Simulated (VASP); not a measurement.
# The band structure of La₂Sb, by element

La₂Sb, tetragonal, space group I4/mmm (No. 139), with a = 4.629 Å and c = 18.098 Å. Computed with PBEsol and spin–orbit coupling in VASP (6 × 6 × 6 k-points). The size of the dots shows how much of each state lies on each element, as shares of the weight projected on atoms.

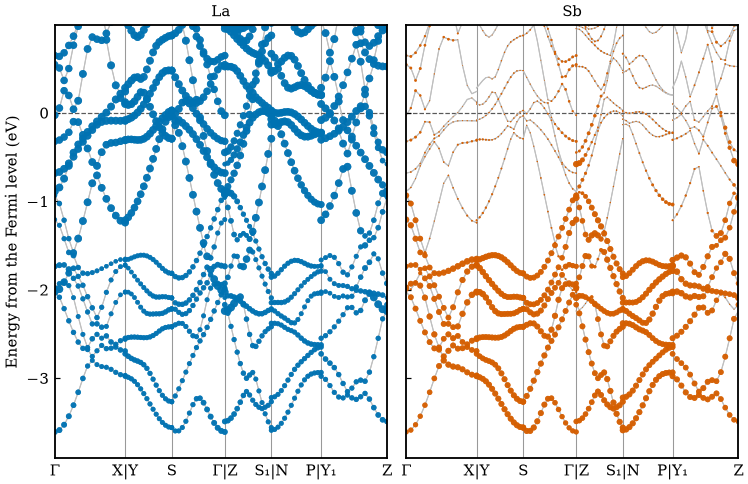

Within 0.3 eV of the Fermi level the states on these lines have 96 % of their weight on La and 4 % on Sb.

Measured cost: 24 min on 4 MPI ranks of Intel Xeon Platinum 8559C (Emerald Rapids), shared host (VASP, SCF and bands, PBEsol, spin-orbit, La2Sb, 6 atoms, k-mesh 6×6×6, cutoff 400 eV).
